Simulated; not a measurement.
# CrN: which moments are parallel?

CrN (space group Pmmn, No. 59). Collinear spins, PBEsol+U. Red arrows stand for moments up, blue ones for moments down; the arrows' direction in space is only a way to draw them. Other atoms are drawn small. Thin lines mark a cell that repeats in the calculation.

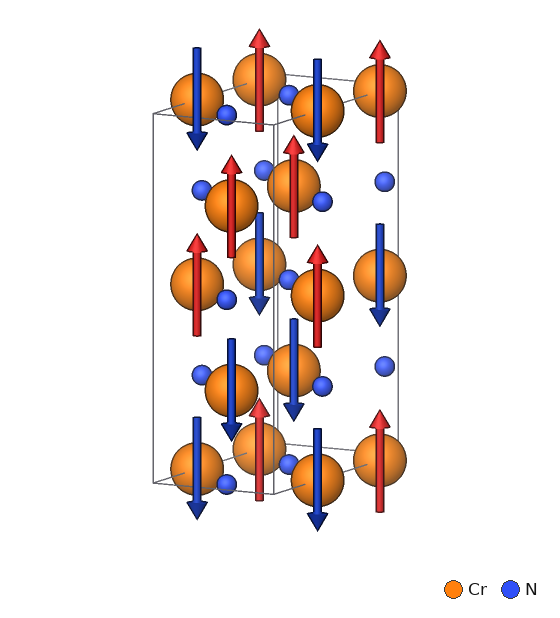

The Cr atoms carry 2.47 μB each, as the program attributes them to the atoms. Counted once each, as many moments point up as down, so the order is antiferromagnetic; the picture shows some atoms more than once. Whether this order is the lowest in energy takes runs of other orders to tell.

Cost of the run (SCF, PBEsol+U, spin-polarised, CrN, 16 atoms, k-mesh 8×3×4, cutoff 420 eV): 27 s of wall time on 4 threads of Arm Neoverse V2, shared host.
